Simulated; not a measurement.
# Density of states of KClO₂

KClO₂ in the orthorhombic space group Cmcm, a = 6.145 Å, b = 6.380 Å and c = 7.375 Å. Computed with r²SCAN (a plane-wave cutoff of 500 eV and 6 × 6 × 4 k-points); the density of states was taken on 10 × 10 × 6 k-points. The curves are smoothed (Gaussian, σ = 0.1 eV). Zero is the top of the valence band. Much of the empty weight without a curve is what the projection leaves unassigned; part of that should be K 3d, which it lacks.

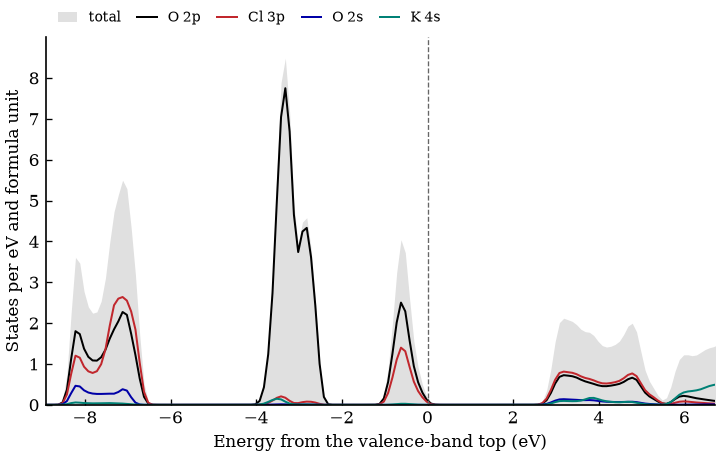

## Questions

1. Where in the plot is the highest peak of filled states, and what makes it?
2. Which shell gives the states between −8.3 and −6.7 eV, and how many electrons per formula unit do they hold?
3. What are the highest filled states made of?

## Answers

1. Near −3.3 eV; almost purely O 2p (91 %).
2. A mix of Cl 3p (45 %) and O 2p (44 %); 6 electrons.
3. Mostly O 2p (62 %) with Cl 3p (35 %), counted over the uppermost 1 eV.

r²SCAN as a rule gives too small a gap.

Cost of the run (SCF, bands and DOS, r2SCAN, KClO2, 8 atoms, k-mesh 6×6×4, cutoff 500 eV, dense mesh 10×10×6): 57 s of wall time on 2 threads of Arm Neoverse V2, shared host.
